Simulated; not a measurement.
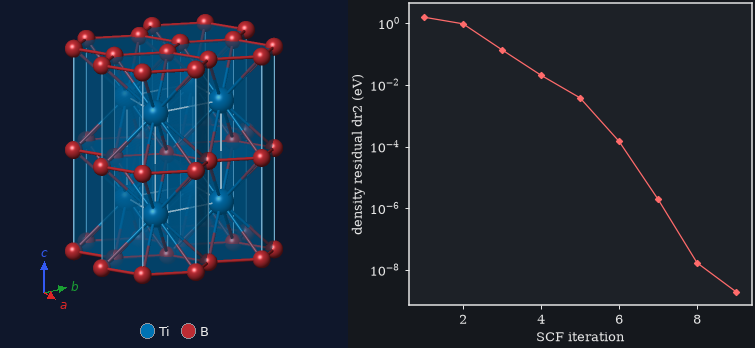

Beside the plot: the structure in its conventional cell.

The plot shows the SCF iterations of a calculation: density residual dr2.

TiB2 (3 atoms in the cell), run with an electronic-structure code.

```
crystal:
  lattice:
    - [3.0166458287, 0.0, 0.0]
    - [-1.5083229144, 2.6124919218, 0.0]
    - [0.0, 0.0, 3.2242295241]
  atoms:
    - { symbol: Ti, position: [0.0, 0.0, 0.0], spin: -1.0 }
    - { symbol: B, position: [0.3333333333, 0.6666666667, 0.5], spin: 4.0 }
    - { symbol: B, position: [0.6666666667, 0.3333333333, 0.5], spin: -0.5 }
basis:
  ecutwfc: 420
kpoints:
  mp_grid: { grid: [18, 18, 14] }
hamiltonian:
  xc: pbe
scf:
  occupations: { method: gaussian, width: 0.15 }
  n_extra_bands: 16
  mixing: { preconditioner: local_kerker }
output:
  forces: true
  eigenvalues: true
  stress: true
magnetization:
  spin_polarized: true
```

Command:
```bash
dft run input.yaml --threads 1 --pin off --max-ram 2560MiB --backend cpu --events-out ev --progress --plain --runs-dir out
```

Q: Was self-consistency reached?

A: It was still iterating, at step 9, when the time limit ended it. The residual is still falling at the last step (down to 2 × 10⁻⁹).

Timing: the run behind this (3 atoms in its input) was stopped at its time limit after 70 s of wall time on one thread of Arm Neoverse N1, with a peak memory of 0.62 GiB. The host was shared, so the time is rough. The program was a development build.
